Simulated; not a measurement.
# MoTe₂: X-ray emission and the states behind it

MoTe₂ (space group P6₃/mmc, No. 194); a = 3.518 Å and c = 13.974 Å. A PBEsol calculation by the program (a plane-wave cutoff of 420 eV and 12 × 12 × 2 k-points); the density of states was taken on 12 × 12 × 4 k-points. Each emission line was made from the density of states around the emitting atom, broadened by 0.3 eV (Gaussian, full width), by the core hole's lifetime and by 0.08 eV more for each eV of depth, for the lifetime of the hole that is left in the band, without transition matrix elements; energies count from the valence-band top, not from the core level.

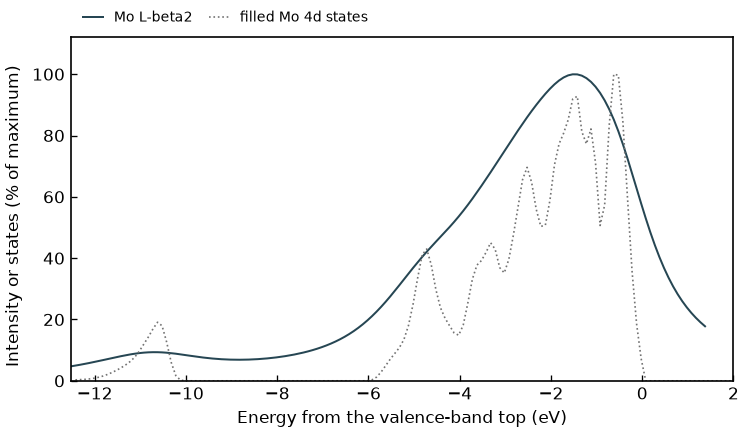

The maximum: Mo L-beta2 at −1.5 eV. Each line shows only some of the states around its own atom: Mo L-beta2 the d states of Mo.

The run has no spin–orbit coupling, which matters for Te.

Run time: 11 s on 4 threads of Arm Neoverse V1, shared host (SCF and DOS, PBEsol, Te2Mo, 6 atoms, k-mesh 12×12×2, cutoff 420 eV, dense mesh 12×12×4).
